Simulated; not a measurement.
# From density of states to photoemission: InAg₃

InAg₃ in the cubic space group Pm3̄m, with a = 4.144 Å. Calculated with the r²SCAN functional (a plane-wave cutoff of 500 eV and 8 × 8 × 8 k-points); the density of states was taken on 12 × 12 × 12 k-points. Each shell's density of states is weighted with its atomic cross section and its angular factor (linearly polarised light, analyser at 0°) and broadened (Gaussian of 0.2 eV, Lorentzian of 0.05 eV).

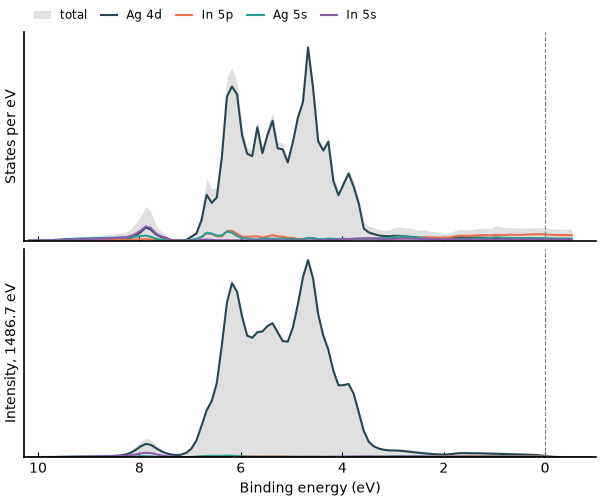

Of the filled states in the plot 81 % are Ag 4d, but they give 96 % of the intensity that these states yield at 1486.7 eV, since their cross section per electron is the larger one. In the plot the spectrum peaks at 4.7 eV (Ag 4d, 99 %), 5.4 eV (Ag 4d, 99 %), 6.2 eV (Ag 4d, 98 %) and 7.9 eV (Ag 4d, 70 %). Another strong line lies outside the plot: In 4d at 15.5 eV. Measured levels of such inner shells lie deeper. Spin–orbit coupling, left out here, splits the In 4d line.

The levels are Kohn–Sham ones, so measured peaks can lie elsewhere, and satellites and background are missing. r²SCAN puts filled localised shells such as Ag 4d too close to the Fermi level. The run has no spin–orbit coupling, which matters for In.

Run time: 11 s on 4 threads of Arm Neoverse V2, shared host (SCF, states at listed k-points, bands and DOS, r2SCAN, InAg3, 4 atoms, k-mesh 8×8×8, cutoff 500 eV, dense mesh 12×12×12).
